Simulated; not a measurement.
# Relaxation around As on the N site in GaN

As on the N site in GaN, a crystal with space group P6₃mc: charge state +1, in a supercell of 72 atoms whose total spin moment was set to 1 μB. The atoms were relaxed with r²SCAN.

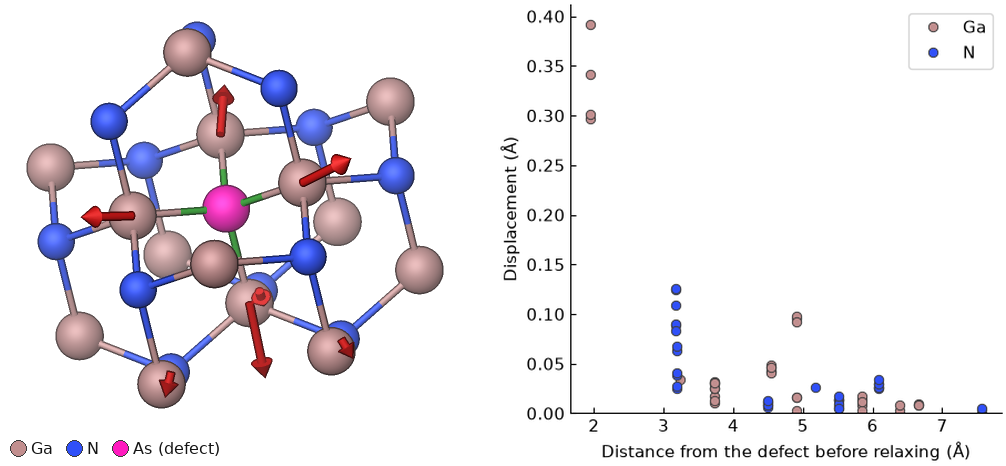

Left: the surroundings of the defect before relaxing, with arrows 4 times as long as the displacements. Right: how far each other atom moves.

The nearest neighbours of the As atom are four Ga. Their distance from it grows from 1.95 to 2.28 Å on average. The largest displacement of another atom is 0.39 Å; beyond 4.8 Å, half the shortest distance between a defect and its periodic image, no atom moves by more than 0.10 Å.

Measured cost: 8.3 min on 4 threads of Arm Neoverse V2, shared host (relaxation of atoms, r2SCAN, spin-polarised, Ga36AsN35, 72 atoms, charge +1, k-mesh 1×1×1, cutoff 500 eV).
